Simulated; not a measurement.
# Neighbours in TiZnO₃, shell by shell

TiZnO₃, trigonal, space group R3̄ (No. 148), with a = 5.090 Å and c = 13.908 Å. Cell and atoms were relaxed with PBE with D3(BJ) dispersion.

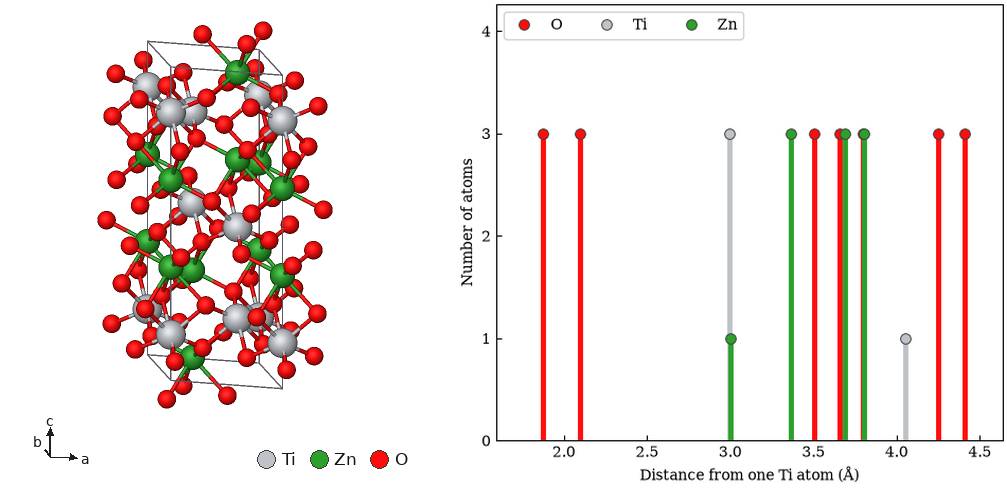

Counting outward from one Ti, the atoms come in shells: 3 O at 1.87 Å, 3 O at 2.10 Å, 3 Ti at 3.00 Å and 1 Zn at 3.00 Å. These are the distances at which a pair distribution function of the crystal peaks. The nearest other Ti atoms lie 3.00 Å away, 1.60 times as far as the first shell.

| distance (Å) | element | atoms |
| --- | --- | --- |
| 1.874 | O | 3 |
| 2.095 | O | 3 |
| 2.997 | Ti | 3 |
| 2.998 | Zn | 1 |
| 3.364 | Zn | 3 |
| 3.505 | O | 3 |
| 3.657 | O | 3 |
| 3.686 | Zn | 3 |
| 3.794 | O | 3 |
| 3.801 | Zn | 3 |
| 4.049 | Ti | 1 |
| 4.251 | O | 3 |
| 4.406 | O | 3 |

The run says nothing on whether this crystal structure is the stable one.

Measured cost: 27 s on 8 threads of Arm Neoverse V1, shared host (cell relaxation, PBE+D3(BJ), TiZnO3, 10 atoms, k-mesh 6×6×6, cutoff 420 eV).
